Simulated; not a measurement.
# Image charges in a defect calculation: V_Br in LiBr

A Br vacancy (V_Br) in LiBr (Fm3̄m), in a supercell of 54 atoms. The total energies were computed with PBEsol. The same total energies are turned into formation energies twice: with the image charges screened by the host's static dielectric constant, and with no screening of the image charge.

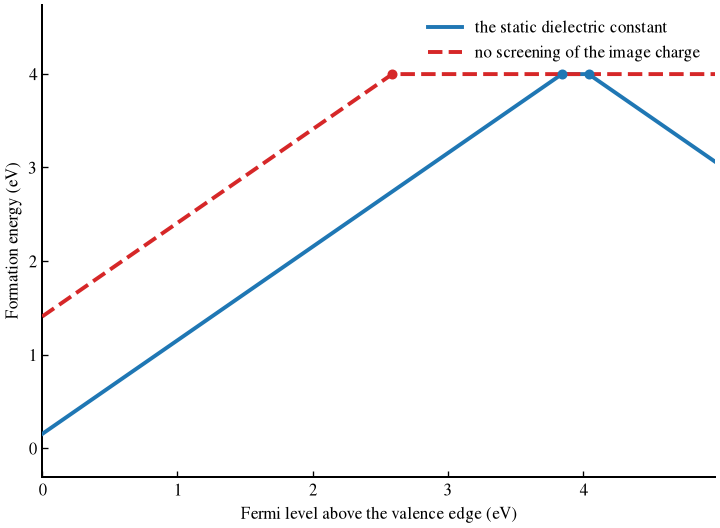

| charge state | static dielectric constant (eV) | no screening of the image charge (eV) | difference (eV) |
| --- | --- | --- | --- |
| +1 | 0.15 | 1.41 | 1.25 |
| 0 | 4.00 | 4.00 | 0.00 |
| −1 | 8.04 | 9.29 | 1.25 |

The image correction then takes the full Coulomb energy of point charges in vacuum; the state +1 shifts up by 1.25 eV, while the neutral one stays. The lowest states through the gap then read +1 → 0 in place of +1 → 0 → −1. Energies are for the Fermi level at the valence edge, with pure elements as references.

Wall times in the study that this comes from, which may hold more runs than are used here, all on 4 threads of Arm Neoverse V2, shared host:

| run | level | formula | atoms | charge | k-mesh | cutoff | runs | wall time |
| --- | --- | --- | --- | --- | --- | --- | --- | --- |
| relaxation of atoms | PBEsol | Li27Br26 | 53 | -1 | 1×1×1 | 420 eV | 1 | 28 s |
| relaxation of atoms | PBEsol, spin-polarised | Li27Br26 | 53 | 0 | 1×1×1 | 420 eV | 1 | 42 s |
| relaxation of atoms | PBEsol | Li27Br26 | 53 | +1 | 1×1×1 | 420 eV | 1 | 25 s |
| SCF | PBEsol | LiBr | 54 | 0 | 1×1×1 | 420 eV | 1 | 6.1 s |
| SCF and bands | PBEsol | LiBr | 2 | 0 | 9×9×9 | 420 eV | 2 | 0.62 to 0.63 s each |
| SCF, from a saved state | PBEsol | Li27Br26 | 53 | -1 | 2×2×2 | 420 eV | 1 | 46 s |
| SCF, from a saved state | PBEsol, spin-polarised | Li27Br26 | 53 | 0 | 2×2×2 | 420 eV | 2 | 89 to 99 s each |
| SCF and fields at the nuclei, from a saved state | PBEsol, spin-polarised | Li27Br26 | 53 | 0 | 2×2×2 | 420 eV | 1 | 96 s |
| SCF, from a saved state | PBEsol | Li27Br26 | 53 | +1 | 2×2×2 | 420 eV | 1 | 53 s |
| SCF | PBEsol | LiBr | 54 | 0 | 2×2×2 | 420 eV | 1 | 11 s |
| place-levels (post-processing) | PBEsol | Li27Br26 | 53 | 0 | – | – | 1 | 0.31 s |
| place-levels (post-processing) (altered settings) | PBEsol | Li27Br26 | 53 | 0 | – | – | 1 | 0.29 s |

Each time is that of one step. Some steps read the files of earlier runs, which need not all be listed here.
